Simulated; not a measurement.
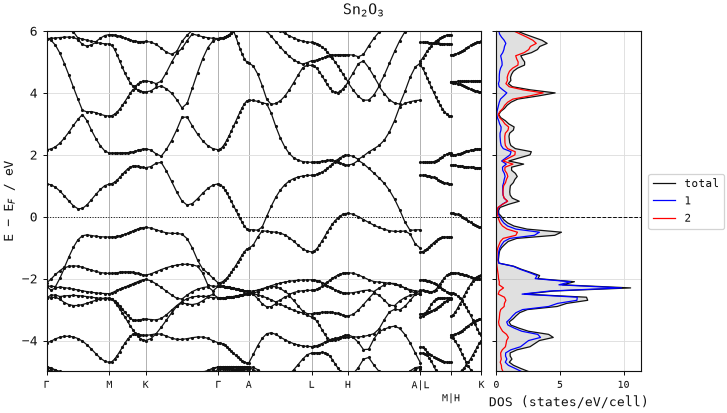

Band structure and density of states. Energies are counted from the Fermi level. The partial curves are projected on Löwdin-orthogonalised atomic shells.

Structure: Sn₂O₃, space group P-6m2, 5 atoms in the cell; a = 3.52 Å, b = 3.52 Å, c = 6.29 Å, α = 90.00°, β = 90.00°, γ = 120.00°.

Method: DFT PBE, scalar-relativistic, plane waves, PAW, no spin polarisation, 12×12×6 k mesh, Gaussian smearing of 0.1 eV.

The numbered curves are projections. Which is which? The candidates: O, Sn.

Answer. 1 is O; 2 is Sn.

Does this material conduct, going by its bands?

Answer. A metal: 2 bands cross the Fermi level along this path.

The structure is an invented one, so it need not be a known or stable phase.

Run time: the PBE single point behind this (5 atoms in its input) took 93 s on one thread of Arm Neoverse V1, with a peak memory of 0.46 GiB. The host was shared with other jobs. The program was a development build.
